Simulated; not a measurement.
# Real and imaginary parts of ε for HfO₂

HfO₂, cubic, space group Fm3̄m (No. 225); a = 5.115 Å. The run used PBE, for independent particles, on a mesh of 12 × 12 × 12 k-points, with Gaussian lines of 0.25 eV full width.

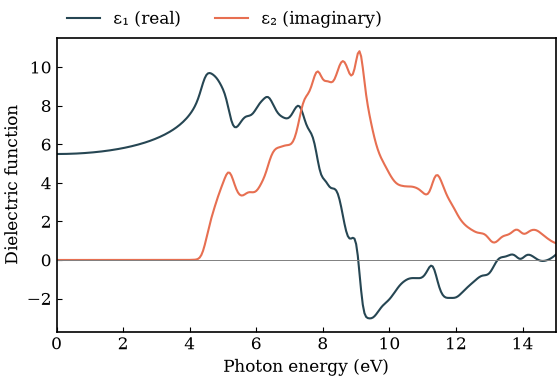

**What refractive index does the plot give for light well below the gap?** √5.49 = 2.34.

**At which photon energy is ε₂ largest?** At 9.1 eV, though the peak at 8.6 eV comes close.

Small bumps, above all near the onset, can be left over from the k-mesh. The attraction between electron and hole is left out; it would move strength to lower energies. Local fields are left out too. Since PBE tends to underestimate gaps, a measured spectrum probably starts at higher energy, and what the run absorbs below the true gap is an error of the functional. Spin–orbit coupling, sizeable for Hf, isn't included. As a pure bulk crystal this form is stable only at raised temperature.

Values given without a source come from calculations.

Cost of the run (SCF and optical response, PBE, HfO2, 3 atoms, k-mesh 8×8×8, cutoff 420 eV, dense mesh 12×12×12): 6.9 s of wall time on 4 threads of Arm Neoverse V2, shared host.
